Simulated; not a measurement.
Run report: InSe, geometry relaxation (part 1 of 2)

The run: geometry relaxation of InSe (8 atoms in the cell). Method and program: DFT PBEsol, scalar-relativistic, plane waves, PAW, no spin polarisation.

The structure derives from an entry of the Crystallography Open Database. It belongs to a series of runs on one base structure; here: equal strain along all axes, cell held, atoms relaxed: +1.5 %.

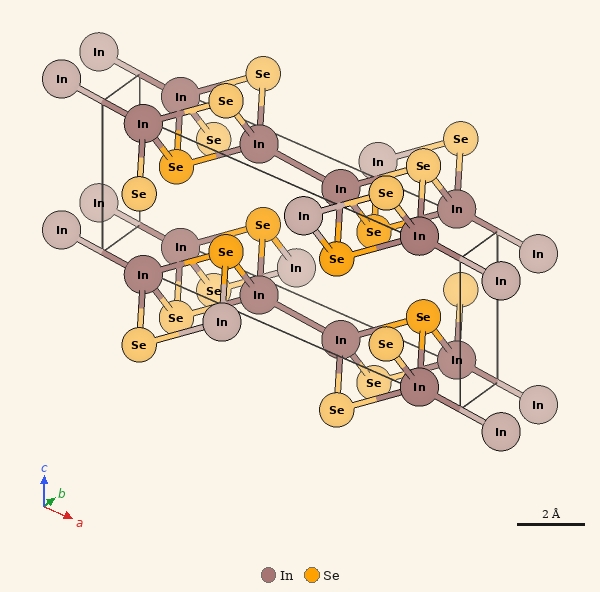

The structure as given in the input (ball-and-stick view of the cell of the calculation, seen slightly off an axis; neighbours outside the cell are drawn fainter). An atom can appear more than once, as a periodic image. Near neighbours in the periodic cell (some may lie outside the picture): In has 1 In at 2.83 Å and 3 Se at 2.71 to 2.74 Å; Se has 3 In at 2.71 to 2.74 Å.

Input:
```yaml
crystal:
  lattice:
    - [11.9261056066, 0.0, 0.0]
    - [0.0, 4.1722067037, 0.0]
    - [-1.6331029446, 0.0, 4.3347017209]
  atoms:
    - { symbol: In, position: [0.3858026588, 0.5, 0.0290539274] }
    - { symbol: In, position: [0.1141973412, 0.0, 0.9709460726] }
    - { symbol: In, position: [0.8858026588, 0.0, 0.0290539274] }
    - { symbol: In, position: [0.6141973412, 0.5, 0.9709460726] }
    - { symbol: Se, position: [0.1547212218, 0.5, 0.6374867842] }
    - { symbol: Se, position: [0.3452787782, 0.0, 0.3625132158] }
    - { symbol: Se, position: [0.6547212218, 0.0, 0.6374867842] }
    - { symbol: Se, position: [0.8452787782, 0.5, 0.3625132158] }
basis:
  ecutwfc: 420
kpoints:
  mp_grid: { grid: [4, 8, 6] }
hamiltonian:
  xc: pbesol
scf:
  occupations: { method: gaussian, width: 0.02 }
output:
  forces: true
  stress: true
  eigenvalues: true
relax:
  adjacent_minimum: "off"
  f_tol: 0.008
  max_steps: 40
```

Launched with:
```bash
dft run input.yaml --threads 1 --pin off --max-ram 2560MiB --backend cpu --events-out ev --progress --plain --runs-dir out
```

What the program printed:
```
Warning: output.stress: scf.convergence.dr2_threshold = 6.4e-8 eV (the default of a walk held to its f_tol) is looser than the 8e-10 eV advised for a printed stress (1e-10 eV for each atom of the cell: 8). What an SCF threshold leaves in a stress goes as its square root, and in the free energy as the threshold itself, and one threshold admits the most on a small cell: of the crystals measured, under no hybrid functional and no lock of the moments, on runs that ended without the residual-converged pass, on stresses that held no estimate of that error, the worst erred by over 100 MPa in a component at 1e-7 eV an atom and by under 5 at 1e-10. Every solve of this run answers to scf.convergence.dr2_threshold, and the tensor of one is reported: a single SCF on the reported geometry and on this run's grids (its basis.xc_grid and basis.ecutrho_ratio typed), with scf.convergence.dr2_threshold at 8e-10 eV or tighter, prints it and tightens no other solve. Else set scf.convergence.dr2_threshold to 8e-10 eV or tighter. The threshold is an SCF's pass mark: one that does not reach it within its budget of iterations ends unconverged, or closes short of it on a stop that the run arms, and scf.convergence.dr2_threshold's page says what that costs each kind of run
Engine: dft, x86_64-unknown-linux-gnu
Pseudopotentials: kind: paw
Pseudopotential: In, paw, valence charge 13, recommended cutoff 420 eV (normal), In.paw
Pseudopotential: Se, paw, valence charge 16, recommended cutoff 420 eV (normal), Se.paw
Functional definition: PBEsol
  exchange = pbesol_x
  correlation = pbesol_c
Crystal: 8 atoms, lattice volume = 215.687 Å³
Basis set: ecut = 420 eV, 4195 PW (Γ), exchange–correlation on 160×60×64 points (8 copies of the dense FFT grid, shifted against one another)
Bands: 70, of which v1, the nominal top of the filled ones, is band 58 counted from 1 (57 counted from 0)
Symmetry: 8 space group operations
Space group: C2/m (ITA 12), of the structure as read, at distance tolerance 6.0e-5 Å
k-points: 70 of 192
Non-local potential: In, projectors of the file, l = 0: 2, l = 1: 2, l = 2: 2, l = 3: 2
Non-local potential: Se, projectors of the file, l = 0: 2, l = 1: 2, l = 2: 3, l = 3: 1
PAW form: soft (Blöchl's): semilocal exchange-correlation on the pseudo side does not see the compensation charge
PAW frozen core: In, regenerated for the run's functional, and the local potential with it (the file was generated under x = pbe(κ = 0.804, μ = 0.2195149727645171), c = pbe(β = 0.06672455060314922))
PAW frozen core: Se, regenerated for the run's functional, and the local potential with it (the file was generated under x = pbe(κ = 0.804, μ = 0.2195149727645171), c = pbe(β = 0.06672455060314922))
PAW one-centre angular grid: In, 590 points (default); XC on 64 Gauss nodes
PAW one-centre angular grid: Se, 590 points (default); XC on 64 Gauss nodes
Initial density: superposition of atomic densities (neutral atoms: chi_scale 0, normalization atom), corrected by the library's trained network
Initial wavefunctions: pseudopotential atomic-orbital guess
Functional: x = pbesol(κ = 0.804, μ = 0.12345679012345678), c = pbesol(β = 0.046)
SCF iter   1: F=—  HF=-43802.170551 eV  |F-HF|=—  |Δ(HF+E_count)|=         —  Δρ=3.46e-3  dr2=3.95e-2  ethr=1.77e-3  ⟨swp⟩=6.1  Hψ=18424  notcnv=0  defer=18
preconditioner: auto → Resta (q_TF=auto, 2.460 Å⁻¹)  ε∞=3.6  [insulator: Δε(μ)=0.622 eV  Ē_g=13.734 eV  σ=0.020 eV  W_gap=1.00  n_scr=56 (ndim 8)  ℏωp=22.0 eV  f_vac=0.015  D(μ)=0.00/eV (n_scr^D=0)  ε∞_Penn≈3.6]
SCF iter   2: F=—  HF=-43802.154619 eV  |F-HF|=—  |Δ(HF+E_count)|=   1.59e-2  Δρ=1.51e-3  dr2=5.45e-3  ethr=3.40e-5  ⟨swp⟩=2.9  Hψ=8548  notcnv=0  defer=390
SCF iter   3: F=—  HF=-43802.153587 eV  |F-HF|=—  |Δ(HF+E_count)|=   1.03e-3  Δρ=4.22e-4  dr2=4.74e-4  ethr=4.69e-6  ⟨swp⟩=2.0  Hψ=7530  notcnv=0  defer=390
SCF iter   4: F=—  HF=-43802.153714 eV  |F-HF|=—  |Δ(HF+E_count)|=   1.28e-4  Δρ=1.94e-4  dr2=8.66e-5  ethr=4.09e-7  ⟨swp⟩=2.0  Hψ=5454  notcnv=0  defer=390
SCF iter   5: F=—  HF=-43802.153756 eV  |F-HF|=—  |Δ(HF+E_count)|=   4.13e-5  Δρ=3.08e-5  dr2=2.96e-6  ethr=7.46e-8  ⟨swp⟩=2.4  Hψ=8357  notcnv=0  defer=390
SCF iter   6: F=-43802.153756 eV  HF=-43802.153757 eV  |F-HF|=1.49e-6  |Δ(HF+E_count)|=   1.76e-6  Δρ=1.87e-5  dr2=6.11e-7  ethr=1.38e-9  ⟨swp⟩=9.0  Hψ=23390  notcnv=0
SCF 1 converged in 6 iterations: F = -43802.153756 eV  dr2 = 6.11e-7
  greatest PAW one-centre occupation: 1.000 electrons in one spin orbital (limit 2), on the Se atom at site 7 (counted from 0), in its partial waves of l = 2
relax step   1: F+E_penalty+E_count = -43802.15375586 eV  Δ(F+E_penalty+E_count) = +0.000e0 eV  max|allowed force component| = 2.737e-1 eV/Å  Δτ_max = 0.0000 Å  (6 SCF iters, dr2 threshold 1.60e-6 eV, accepted)
Initial density: handed on by an earlier stage of this run
Initial wavefunctions: those handed on with the density
iter 1 solved again at ethr=6.05e-5 eV; its pass at ethr=3.10e-3 eV (dr2=7.02e-2 eV) is discarded
SCF iter   1: F=—  HF=-43802.162374 eV  |F-HF|=—  |Δ(HF+E_count)|=         —  Δρ=6.66e-3  dr2=6.88e-2  ethr=6.05e-5  ⟨swp⟩=1.3  Hψ=14920  notcnv=0  defer=393
preconditioner: auto → Resta (q_TF=auto, 2.460 Å⁻¹)  ε∞=3.5  [insulator: Δε(μ)=0.832 eV  Ē_g=13.891 eV  σ=0.020 eV  W_gap=1.00  n_scr=56 (ndim 8)  ℏωp=22.0 eV  f_vac=0.012  D(μ)=0.00/eV (n_scr^D=0)  ε∞_Penn≈3.5]
SCF iter   2: F=—  HF=-43802.139091 eV  |F-HF|=—  |Δ(HF+E_count)|=   2.33e-2  Δρ=2.98e-3  dr2=1.30e-2  ethr=5.93e-5  ⟨swp⟩=2.0  Hψ=5889  notcnv=0  defer=393
SCF iter   3: F=—  HF=-43802.135266 eV  |F-HF|=—  |Δ(HF+E_count)|=   3.83e-3  Δρ=4.37e-4  dr2=4.87e-4  ethr=1.12e-5  ⟨swp⟩=2.0  Hψ=8455  notcnv=0  defer=393
SCF iter   4: F=—  HF=-43802.135550 eV  |F-HF|=—  |Δ(HF+E_count)|=   2.85e-4  Δρ=1.50e-4  dr2=6.82e-5  ethr=4.20e-7  ⟨swp⟩=2.0  Hψ=8697  notcnv=0  defer=393
SCF iter   5: F=-43802.135497 eV  HF=-43802.135496 eV  |F-HF|=1.07e-6  |Δ(HF+E_count)|=   5.40e-5  Δρ=4.51e-5  dr2=4.01e-6  ethr=4.04e-9  ⟨swp⟩=9.2  Hψ=26640  notcnv=0
SCF 2 converged in 5 iterations: F = -43802.135497 eV  dr2 = 4.01e-6
relax step   2: F+E_penalty+E_count = -43802.13549749 eV  Δ(F+E_penalty+E_count) = +1.826e-2 eV  max|allowed force component| = 3.704e-1 eV/Å  Δτ_max = 0.1022 Å  (5 SCF iters, dr2 threshold 4.68e-6 eV, rejected (line search))
SCF iter   1: F=—  HF=-43802.187631 eV  |F-HF|=—  |Δ(HF+E_count)|=         —  Δρ=4.26e-3  dr2=2.82e-2  ethr=2.30e-4  ⟨swp⟩=4.4  Hψ=9862  notcnv=0  defer=389
preconditioner: auto → Resta (q_TF=auto, 2.460 Å⁻¹)  ε∞=3.5  [insulator: Δε(μ)=0.682 eV  Ē_g=13.822 eV  σ=0.020 eV  W_gap=1.00  n_scr=56 (ndim 8)  ℏωp=22.0 eV  f_vac=0.012  D(μ)=0.00/eV (n_scr^D=0)  ε∞_Penn≈3.5]
SCF iter   2: F=—  HF=-43802.178033 eV  |F-HF|=—  |Δ(HF+E_count)|=   9.60e-3  Δρ=1.86e-3  dr2=4.92e-3  ethr=2.44e-5  ⟨swp⟩=2.6  Hψ=8407  notcnv=0  defer=389
SCF iter   3: F=—  HF=-43802.176545 eV  |F-HF|=—  |Δ(HF+E_count)|=   1.49e-3  Δρ=2.86e-4  dr2=1.93e-4  ethr=4.24e-6  ⟨swp⟩=2.0  Hψ=8462  notcnv=0  defer=389
SCF iter   4: F=—  HF=-43802.176628 eV  |F-HF|=—  |Δ(HF+E_count)|=   8.24e-5  Δρ=7.98e-5  dr2=1.52e-5  ethr=1.66e-7  ⟨swp⟩=2.0  Hψ=8585  notcnv=0  defer=389
SCF iter   5: F=—  HF=-43802.176690 eV  |F-HF|=—  |Δ(HF+E_count)|=   6.22e-5  Δρ=2.68e-5  dr2=1.45e-6  ethr=1.31e-8  ⟨swp⟩=2.0  Hψ=8571  notcnv=0  defer=389
SCF iter   6: F=—  HF=-43802.176690 eV  |F-HF|=—  |Δ(HF+E_count)|=   7.41e-8  Δρ=7.67e-6  dr2=1.43e-7  ethr=1.25e-9  ⟨swp⟩=2.0  Hψ=8571  notcnv=0  defer=389
SCF iter   7: F=-43802.176690 eV  HF=-43802.176690 eV  |F-HF|=4.53e-9  |Δ(HF+E_count)|=   8.92e-8  Δρ=1.82e-6  dr2=6.76e-9  ethr=8.62e-11  ⟨swp⟩=9.8  Hψ=17576  notcnv=0
SCF 3 converged in 7 iterations: F = -43802.176690 eV  dr2 = 6.76e-9
relax step   3: F+E_penalty+E_count = -43802.17669014 eV  Δ(F+E_penalty+E_count) = -2.293e-2 eV  max|allowed force component| = 2.100e-2 eV/Å  Δτ_max = 0.0394 Å  (7 SCF iters, accepted)
SCF iter   1: F=—  HF=-43802.176829 eV  |F-HF|=—  |Δ(HF+E_count)|=         —  Δρ=4.15e-4  dr2=3.51e-4  ethr=1.89e-6  ⟨swp⟩=2.8  Hψ=9877  notcnv=0  defer=389
preconditioner: auto → Resta (q_TF=auto, 2.460 Å⁻¹)  ε∞=3.5  [insulator: Δε(μ)=0.710 eV  Ē_g=13.818 eV  σ=0.020 eV  W_gap=1.00  n_scr=56 (ndim 8)  ℏωp=22.0 eV  f_vac=0.011  D(μ)=0.00/eV (n_scr^D=0)  ε∞_Penn≈3.5]
SCF iter   2: F=—  HF=-43802.176719 eV  |F-HF|=—  |Δ(HF+E_count)|=   1.10e-4  Δρ=1.57e-4  dr2=3.59e-5  ethr=3.02e-7  ⟨swp⟩=2.0  Hψ=8312  notcnv=0  defer=389
SCF iter   3: F=—  HF=-43802.176783 eV  |F-HF|=—  |Δ(HF+E_count)|=   6.35e-5  Δρ=3.65e-5  dr2=2.15e-6  ethr=3.09e-8  ⟨swp⟩=2.0  Hψ=7171  notcnv=0  defer=389
SCF iter   4: F=—  HF=-43802.176784 eV  |F-HF|=—  |Δ(HF+E_count)|=   6.06e-7  Δρ=6.76e-6  dr2=7.98e-8  ethr=1.86e-9  ⟨swp⟩=2.0  Hψ=7454  notcnv=0  defer=389
SCF iter   5: F=-43802.176784 eV  HF=-43802.176784 eV  |F-HF|=6.91e-10  |Δ(HF+E_count)|=  6.91e-10  Δρ=1.27e-6  dr2=4.04e-9  ethr=5.52e-11  ⟨swp⟩=9.1  Hψ=17566  notcnv=0
SCF 4 converged in 5 iterations: F = -43802.176784 eV  dr2 = 4.04e-9
relax step   4: F+E_penalty+E_count = -43802.17678351 eV  Δ(F+E_penalty+E_count) = -9.337e-5 eV  max|allowed force component| = 1.921e-2 eV/Å  Δτ_max = 0.0040 Å  (5 SCF iters, accepted)
SCF iter   1: F=—  HF=-43802.176812 eV  |F-HF|=—  |Δ(HF+E_count)|=         —  Δρ=1.76e-4  dr2=4.97e-5  ethr=5.93e-7  ⟨swp⟩=2.2  Hψ=9240  notcnv=0  defer=389
preconditioner: auto → Resta (q_TF=auto, 2.460 Å⁻¹)  ε∞=3.5  [insulator: Δε(μ)=0.705 eV  Ē_g=13.819 eV  σ=0.020 eV  W_gap=1.00  n_scr=56 (ndim 8)  ℏωp=22.0 eV  f_vac=0.011  D(μ)=0.00/eV (n_scr^D=0)  ε∞_Penn≈3.5]
SCF iter   2: F=—  HF=-43802.176871 eV  |F-HF|=—  |Δ(HF+E_count)|=   5.92e-5  Δρ=6.65e-5  dr2=5.54e-6  ethr=4.29e-8  ⟨swp⟩=2.0  Hψ=8263  notcnv=0  defer=389
SCF iter   3: F=—  HF=-43802.176869 eV  |F-HF|=—  |Δ(HF+E_count)|=   1.49e-6  Δρ=1.40e-5  dr2=3.05e-7  ethr=4.78e-9  ⟨swp⟩=2.0  Hψ=7171  notcnv=0  defer=389
SCF iter   4: F=-43802.176870 eV  HF=-43802.176870 eV  |F-HF|=2.17e-9  |Δ(HF+E_count)|=   9.91e-8  Δρ=2.39e-6  dr2=1.10e-8  ethr=5.52e-11  ⟨swp⟩=8.6  Hψ=20280  notcnv=0
SCF 5 converged in 4 iterations: F = -43802.176870 eV  dr2 = 1.10e-8
relax step   5: F+E_penalty+E_count = -43802.17686953 eV  Δ(F+E_penalty+E_count) = -8.602e-5 eV  max|allowed force component| = 1.477e-3 eV/Å  Δτ_max = 0.0021 Å  (4 SCF iters, accepted)
```

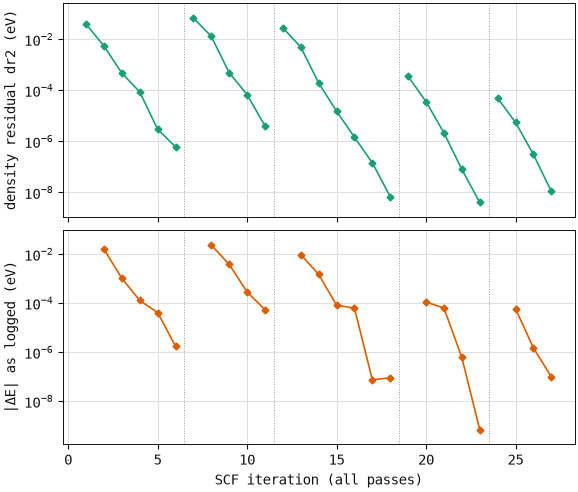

Convergence of the self-consistent field: density residual dr2 and size of the energy change against the SCF iteration. The dotted lines part the SCF passes of the relaxation: geometry steps, rejected trials and re-solves on a re-selected basis. The 5 passes take 4 to 7 iterations each, 27 in all.

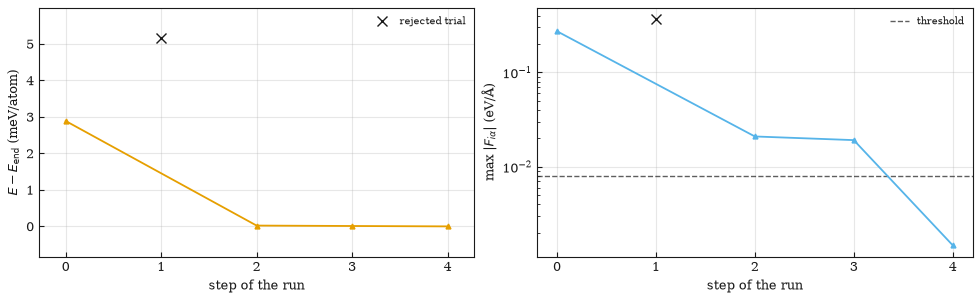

Progress of the relaxation, step by step (the first geometry is step 0 here and step 1 in the log).

Run time: the PBEsol relaxation behind this (8 atoms in its input) needed 4.2 min (wall time) on one thread of Intel Xeon Platinum 8259CL (Skylake/Cascade Lake), with a peak memory of 1 GiB. The host was shared with other jobs. The program was a development build.
